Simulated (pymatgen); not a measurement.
# X-ray and neutron powder patterns of K₂NaVF₆

K₂NaVF₆ (space group Fm3̄m, No. 225), with a = 8.476 Å (computed by DFT). Both patterns were computed from this one structure by kinematic theory, for Cu Kα radiation (1.5418 Å) and neutrons of 1.1545 Å (nuclear scattering alone). The axis d doesn’t depend on the wavelength, so lines of the same planes stand at the same place.

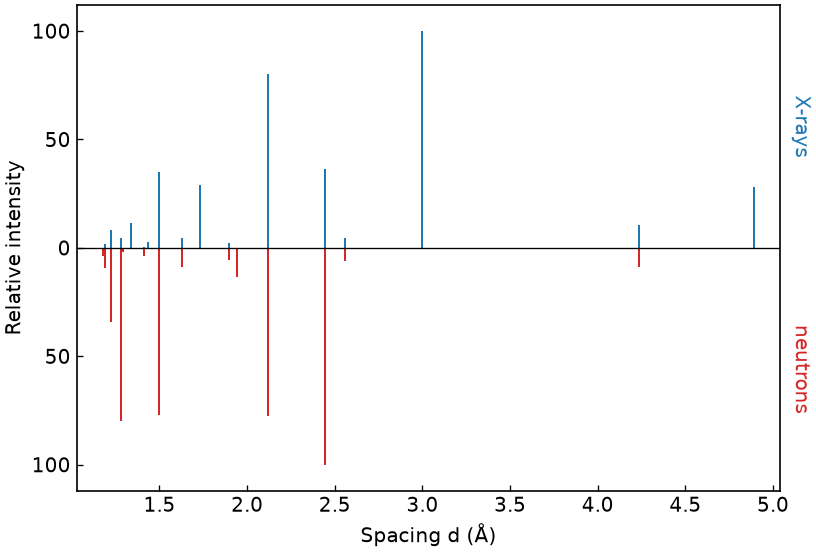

In the range that both cover, (220) (d = 2.997 Å) is the strongest line with X-rays and (222) (d = 2.447 Å) with neutrons. (622) goes from 5 % with X-rays to 80 % with neutrons. X-rays scatter from electrons, so V with 23 of them outweighs F with 9, and the atoms' scattering falls off towards small d. Neutrons scatter from nuclei, without such a fall-off, and with scattering lengths that have nothing to do with the number of electrons: −0.4 fm for V, 3.7 fm for K, 3.6 fm for Na and 5.7 fm for F. The negative sign of V means a phase opposite to that of the other nuclei. The X-ray pattern was computed with B factors of 1.4 to 2.0 Å², the neutron pattern with the atoms at rest. Both patterns are scaled to their strongest line in the range shown; lines under about 0.5 % are missing. Whether K₂NaVF₆ takes this structure at room conditions isn't tested here.

Run times and hardware (pymatgen, K2NaVF6), all on 1 thread of Arm Neoverse V1, shared host:

| run | wall time |
| --- | --- |
| X-ray powder pattern | 1.6 s |
| neutron powder pattern | 1.6 s |
